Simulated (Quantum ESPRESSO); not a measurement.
Fields calculation of LiH (part 1 of 2)

LiH (2 atoms in the cell), computed with Kohn-Sham DFT of a periodic cell, LDA, PseudoDojo 0.4.1 SR LDA standard, no spin polarisation (Quantum ESPRESSO 7.5).

The structure derives from an entry of the Crystallography Open Database.

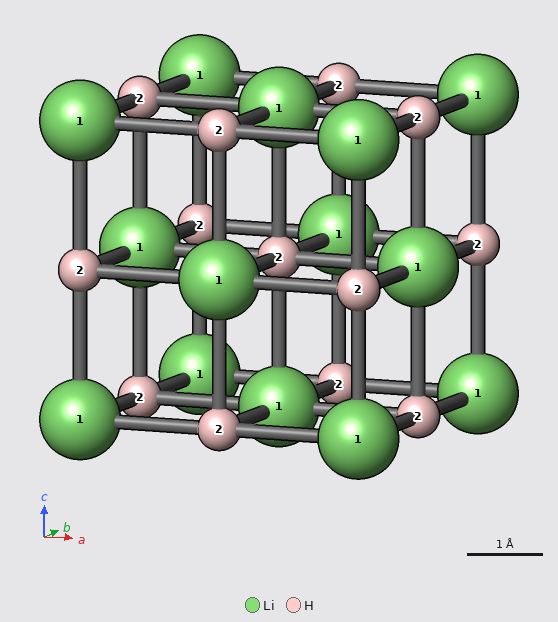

The input geometry (ball-and-stick view of the cell 4 times as large as that of the calculation, set on its symmetry axes, seen slightly off an axis; atoms are numbered from 1 in the order of the input). Near neighbours in the crystal (not all of them lie inside the picture): Li has 6 H at 2.04 Å; H has 6 Li at 2.04 Å.

### Input
```
&CONTROL
  calculation = 'scf'
  prefix = 'pwscf'
  outdir = './tmp'
  pseudo_dir = './pseudo'
  tprnfor = .true.
  tstress = .true.
  disk_io = 'low'
/
&SYSTEM
  space_group = 225
  A = 4.0735
  nat = 2
  ntyp = 2
  ecutwfc = 74
  nbnd = 7
  occupations = 'smearing'
  smearing = 'fd'
  degauss = 0.00367493
/
&ELECTRONS
  conv_thr = 4d-10
  electron_maxstep = 120
  mixing_beta = 0.5
/
ATOMIC_SPECIES
Li     6.9400 Li.upf
H      1.0080 H.upf
ATOMIC_POSITIONS crystal_sg
Li     0.0000000000    0.0000000000    0.0000000000
H      0.5000000000    0.0000000000    0.0000000000
K_POINTS automatic
11 11 11 0 0 0
```

### File pp_density.in
```
&INPUTPP
  prefix = 'pwscf'
  outdir = './tmp'
  filplot = 'density.dat'
  plot_num = 0
/
&PLOT
  nfile = 1
  filepp(1) = 'density.dat'
  iflag = 3
  output_format = 6
  fileout = 'density.cube'
/
```

### File pp_potential.in
```
&INPUTPP
  prefix = 'pwscf'
  outdir = './tmp'
  filplot = 'potential.dat'
  plot_num = 11
/
&PLOT
  nfile = 1
  filepp(1) = 'potential.dat'
  iflag = 3
  output_format = 6
  fileout = 'potential.cube'
/
```

### File pp_elf.in
```
&INPUTPP
  prefix = 'pwscf'
  outdir = './tmp'
  filplot = 'elf.dat'
  plot_num = 8
/
&PLOT
  nfile = 1
  filepp(1) = 'elf.dat'
  iflag = 3
  output_format = 6
  fileout = 'elf.cube'
/
```

### File pp_potential_ks.in
```
&INPUTPP
  prefix = 'pwscf'
  outdir = './tmp'
  filplot = 'potential_ks.dat'
  plot_num = 1
/
&PLOT
  nfile = 1
  filepp(1) = 'potential_ks.dat'
  iflag = 3
  output_format = 6
  fileout = 'potential_ks.cube'
/
```

Hardware: 1 thread of Arm Neoverse V2, 24 GiB of memory available, shared host.

Command:
```bash
OMP_NUM_THREADS=1 pw.x -in pw.in > pw.out
OMP_NUM_THREADS=1 pp.x -in pp_density.in > pp_density.out
OMP_NUM_THREADS=1 pp.x -in pp_potential.in > pp_potential.out
OMP_NUM_THREADS=1 pp.x -in pp_elf.in > pp_elf.out
OMP_NUM_THREADS=1 pp.x -in pp_potential_ks.in > pp_potential_ks.out
```

### What the program printed
```
This program is part of the open-source Quantum ESPRESSO suite
     for quantum simulation of materials; please cite
         "P. Giannozzi et al., J. Phys.:Condens. Matter 21 395502 (2009);
         "P. Giannozzi et al., J. Phys.:Condens. Matter 29 465901 (2017);
         "P. Giannozzi et al., J. Chem. Phys. 152 154105 (2020);
          URL
     in publications or presentations arising from this work. More details at

     G-vector sticks info
     --------------------
     sticks:   dense  smooth     PW     G-vecs:    dense   smooth      PW
     Sum         595     595    199                 9841     9841    1807

     Using Slab Decomposition

     bravais-lattice index     =            2
     lattice parameter (alat)  =       7.6978  a.u.
     unit-cell volume          =     114.0354 (a.u.)^3
     number of atoms/cell      =            2
     number of atomic types    =            2
     number of electrons       =         4.00
     number of Kohn-Sham states=            7
     kinetic-energy cutoff     =      74.0000  Ry
     charge density cutoff     =     296.0000  Ry
     scf convergence threshold =      4.0E-10
     mixing beta               =       0.5000
     number of iterations used =            8  plain     mixing
     Exchange-correlation= SLA  PW   NOGX NOGC
                           (   1   4   0   0   0   0   0)

     celldm(1)=   7.697799  celldm(2)=   0.000000  celldm(3)=   0.000000
     celldm(4)=   0.000000  celldm(5)=   0.000000  celldm(6)=   0.000000

     crystal axes: (cart. coord. in units of alat)
               a(1) = (  -0.500000   0.000000   0.500000 )
               a(2) = (   0.000000   0.500000   0.500000 )
               a(3) = (  -0.500000   0.500000   0.000000 )

     reciprocal axes: (cart. coord. in units 2 pi/alat)
               b(1) = ( -1.000000 -1.000000  1.000000 )
               b(2) = (  1.000000  1.000000  1.000000 )
               b(3) = ( -1.000000  1.000000 -1.000000 )

     PseudoPot. # 1 for Li read from file:
     Li.upf
     Pseudo is Norm-conserving, Zval =  3.0
     Generated using ONCVPSP code by D. R. Hamann
     Using radial grid of 1944 points,  4 beta functions with:
                l(1) =   0
                l(2) =   0
                l(3) =   1
                l(4) =   1

     PseudoPot. # 2 for H  read from file:
     H.upf
     Pseudo is Norm-conserving, Zval =  1.0
     Generated using ONCVPSP code by D. R. Hamann
     Using radial grid of 1180 points,  3 beta functions with:
                l(1) =   0
                l(2) =   0
                l(3) =   1

     atomic species   valence    mass     pseudopotential
     Li                3.00     6.94000     Li( 1.00)
     H                 1.00     1.00800     H ( 1.00)

     48 Sym. Ops., with inversion, found

   Cartesian axes

     site n.     atom                  positions (alat units)
         1        Li     tau(   1) = (   0.0000000   0.0000000   0.0000000  )
         2        H      tau(   2) = (  -0.5000000   0.5000000   0.5000000  )

     number of k points=    56  Fermi-Dirac smearing, width (Ry)=  0.0037
                       cart. coord. in units 2pi/alat
        k(    1) = (   0.0000000   0.0000000   0.0000000), wk =   0.0015026
        k(    2) = (  -0.0909091   0.0909091  -0.0909091), wk =   0.0120210
        k(    3) = (  -0.1818182   0.1818182  -0.1818182), wk =   0.0120210
        k(    4) = (  -0.2727273   0.2727273  -0.2727273), wk =   0.0120210
        k(    5) = (  -0.3636364   0.3636364  -0.3636364), wk =   0.0120210
        k(    6) = (  -0.4545455   0.4545455  -0.4545455), wk =   0.0120210
        k(    7) = (   0.0000000   0.1818182   0.0000000), wk =   0.0090158
        k(    8) = (  -0.0909091   0.2727273  -0.0909091), wk =   0.0360631
        k(    9) = (  -0.1818182   0.3636364  -0.1818182), wk =   0.0360631
        k(   10) = (  -0.2727273   0.4545455  -0.2727273), wk =   0.0360631
        k(   11) = (  -0.3636364   0.5454545  -0.3636364), wk =   0.0360631
        k(   12) = (   0.5454545  -0.3636364   0.5454545), wk =   0.0360631
        k(   13) = (   0.4545455  -0.2727273   0.4545455), wk =   0.0360631
        k(   14) = (   0.3636364  -0.1818182   0.3636364), wk =   0.0360631
        k(   15) = (   0.2727273  -0.0909091   0.2727273), wk =   0.0360631
        k(   16) = (   0.1818182  -0.0000000   0.1818182), wk =   0.0180316
        k(   17) = (   0.0000000   0.3636364   0.0000000), wk =   0.0090158
        k(   18) = (  -0.0909091   0.4545455  -0.0909091), wk =   0.0360631
        k(   19) = (  -0.1818182   0.5454545  -0.1818182), wk =   0.0360631
        k(   20) = (  -0.2727273   0.6363636  -0.2727273), wk =   0.0360631
        k(   21) = (   0.6363636  -0.2727273   0.6363636), wk =   0.0360631
        k(   22) = (   0.5454545  -0.1818182   0.5454545), wk =   0.0360631
        k(   23) = (   0.4545455  -0.0909091   0.4545455), wk =   0.0360631
        k(   24) = (   0.3636364   0.0000000   0.3636364), wk =   0.0180316
        k(   25) = (   0.0000000   0.5454545   0.0000000), wk =   0.0090158
        k(   26) = (  -0.0909091   0.6363636  -0.0909091), wk =   0.0360631
        k(   27) = (  -0.1818182   0.7272727  -0.1818182), wk =   0.0360631
        k(   28) = (   0.7272727  -0.1818182   0.7272727), wk =   0.0360631
        k(   29) = (   0.6363636  -0.0909091   0.6363636), wk =   0.0360631
        k(   30) = (   0.5454545   0.0000000   0.5454545), wk =   0.0180316
        k(   31) = (   0.0000000   0.7272727   0.0000000), wk =   0.0090158
        k(   32) = (  -0.0909091   0.8181818  -0.0909091), wk =   0.0360631
        k(   33) = (   0.8181818  -0.0909091   0.8181818), wk =   0.0360631
        k(   34) = (   0.7272727   0.0000000   0.7272727), wk =   0.0180316
        k(   35) = (   0.0000000   0.9090909   0.0000000), wk =   0.0090158
        k(   36) = (   0.9090909  -0.0000000   0.9090909), wk =   0.0180316
        k(   37) = (  -0.1818182   0.3636364   0.0000000), wk =   0.0360631
        k(   38) = (  -0.2727273   0.4545455  -0.0909091), wk =   0.0721262
        k(   39) = (  -0.3636364   0.5454545  -0.1818182), wk =   0.0721262
        k(   40) = (   0.5454545  -0.3636364   0.7272727), wk =   0.0721262
        k(   41) = (  -0.1818182   0.5454545   0.0000000), wk =   0.0360631
        k(   42) = (  -0.2727273   0.6363636  -0.0909091), wk =   0.0721262
        k(   43) = (   0.6363636  -0.2727273   0.8181818), wk =   0.0721262
        k(   44) = (   0.5454545  -0.1818182   0.7272727), wk =   0.0721262
        k(   45) = (   0.4545455  -0.0909091   0.6363636), wk =   0.0721262
        k(   46) = (   0.3636364   0.0000000   0.5454545), wk =   0.0360631
        k(   47) = (  -0.1818182   0.7272727   0.0000000), wk =   0.0360631
        k(   48) = (   0.7272727  -0.1818182   0.9090909), wk =   0.0721262
        k(   49) = (   0.6363636  -0.0909091   0.8181818), wk =   0.0721262
        k(   50) = (   0.5454545   0.0000000   0.7272727), wk =   0.0360631
        k(   51) = (   0.8181818  -0.0909091   1.0000000), wk =   0.0360631
        k(   52) = (   0.7272727   0.0000000   0.9090909), wk =   0.0360631
        k(   53) = (   0.6363636  -0.2727273   1.0000000), wk =   0.0360631
        k(   54) = (   0.5454545  -0.1818182   0.9090909), wk =   0.0721262
        k(   55) = (   0.6363636  -0.0909091   1.0000000), wk =   0.0360631
        k(   56) = (   0.5454545   0.0000000   0.9090909), wk =   0.0360631

     Dense  grid:     9841 G-vectors     FFT dimensions: (  30,  30,  30)

     Initial potential from superposition of free atoms

     starting charge       3.9953, renormalised to       4.0000
     Starting wfcs are    3 randomized atomic wfcs +    4 random wfcs

     Self-consistent Calculation

     iteration #  1     ecut=    74.00 Ry     beta= 0.50
     Davidson diagonalization with overlap
     ethr =  1.00E-02,  avg # of iterations =  6.1

     total energy              =     -15.44689843 Ry
     estimated scf accuracy    <       0.04890777 Ry

     iteration #  2     ecut=    74.00 Ry     beta= 0.50
     Davidson diagonalization with overlap
     ethr =  1.22E-03,  avg # of iterations =  1.0

     total energy              =     -15.44752584 Ry
     estimated scf accuracy    <       0.00442898 Ry

     iteration #  3     ecut=    74.00 Ry     beta= 0.50
     Davidson diagonalization with overlap
     ethr =  1.11E-04,  avg # of iterations =  1.5

     total energy              =     -15.44806609 Ry
     estimated scf accuracy    <       0.00002340 Ry

     iteration #  4     ecut=    74.00 Ry     beta= 0.50
     Davidson diagonalization with overlap
     ethr =  5.85E-07,  avg # of iterations =  3.3

     total energy              =     -15.44806762 Ry
     estimated scf accuracy    <       0.00000144 Ry

     iteration #  5     ecut=    74.00 Ry     beta= 0.50
     Davidson diagonalization with overlap
     ethr =  3.61E-08,  avg # of iterations =  1.1

     total energy              =     -15.44806782 Ry
     estimated scf accuracy    <       0.00000002 Ry

     iteration #  6     ecut=    74.00 Ry     beta= 0.50
     Davidson diagonalization with overlap
     ethr =  5.16E-10,  avg # of iterations =  1.6

     End of self-consistent calculation

          k = 0.0000 0.0000 0.0000 (  1243 PWs)   bands (ev):

   -43.0984  -4.9943  15.8909  17.3137  17.3137  17.3137  22.0785

          k =-0.0909 0.0909-0.0909 (  1242 PWs)   bands (ev):

   -43.0949  -4.8520  14.6176  16.6166  17.0067  17.0067  21.5016

          k =-0.1818 0.1818-0.1818 (  1233 PWs)   bands (ev):

   -43.0856  -4.4328  11.7764  15.5714  16.4573  16.4573  22.0791

          k =-0.2727 0.2727-0.2727 (  1233 PWs)   bands (ev):

   -43.0735  -3.7712   8.8993  14.6178  16.0555  16.0555  21.1924

          k =-0.3636 0.3636-0.3636 (  1233 PWs)   bands (ev):

   -43.0623  -2.9747   6.5375  13.9115  15.9047  15.9047  19.7054

          k =-0.4545 0.4545-0.4545 (  1209 PWs)   bands (ev):

   -43.0556  -2.3381   5.1004  13.5403  15.9278  15.9278  18.8461

          k = 0.0000 0.1818 0.0000 (  1239 PWs)   bands (ev):

   -43.0938  -4.8028  14.8082  15.9815  15.9815  17.9988  19.7709

          k =-0.0909 0.2727-0.0909 (  1235 PWs)   bands (ev):

   -43.0865  -4.4700  12.7435  14.9449  15.0912  17.8426  19.7991

          k =-0.1818 0.3636-0.1818 (  1231 PWs)   bands (ev):

   -43.0753  -3.8760   9.8544  13.9096  14.5203  17.2170  21.1005

          k =-0.2727 0.4545-0.2727 (  1235 PWs)   bands (ev):

   -43.0638  -3.0942   7.2872  13.0398  14.3264  16.4894  20.7991

          k =-0.3636 0.5455-0.3636 (  1220 PWs)   bands (ev):

   -43.0557  -2.3415   5.4792  12.4467  14.5218  15.8219  20.6008

          k = 0.5455-0.3636 0.5455 (  1209 PWs)   bands (ev):

   -43.0534  -2.0850   4.9580  12.1711  15.0879  15.3642  19.9509

          k = 0.4545-0.2727 0.4545 (  1224 PWs)   bands (ev):

   -43.0579  -2.5710   5.9821  12.2125  15.2338  15.9497  19.6010

          k = 0.3636-0.1818 0.3636 (  1232 PWs)   bands (ev):

   -43.0675  -3.3738   8.1044  12.5500  15.4793  16.8924  19.9536

          k = 0.2727-0.0909 0.2727 (  1236 PWs)   bands (ev):

   -43.0793  -4.1059  10.8513  13.1751  16.0441  17.5629  21.2247

          k = 0.1818-0.0000 0.1818 (  1245 PWs)   bands (ev):

   -43.0895  -4.6152  13.4907  14.4325  16.6626  17.6757  21.2806

          k = 0.0000 0.3636 0.0000 (  1235 PWs)   bands (ev):

   -43.0815  -4.2165  12.6465  13.9783  13.9783  17.4183  17.7176

          k =-0.0909 0.4545-0.0909 (  1238 PWs)   bands (ev):

   -43.0723  -3.6859  10.5586  12.6602  13.2346  17.0790  17.9686

          k =-0.1818 0.5455-0.1818 (  1228 PWs)   bands (ev):

   -43.0619  -2.9265   8.0505  11.3536  12.8961  16.4492  19.8172

          k =-0.2727 0.6364-0.2727 (  1225 PWs)   bands (ev):

   -43.0535  -2.0931   5.9993  10.4018  12.9746  15.8657  21.9499

          k = 0.6364-0.2727 0.6364 (  1220 PWs)   bands (ev):

   -43.0497  -1.6010   5.0208   9.8189  13.4702  15.4563  22.6614
```

The Quantum ESPRESSO run behind this (2 atoms in its input) took 4.8 s of wall time on one thread of Arm Neoverse V2. The machine was shared with other jobs, which can slow a run.
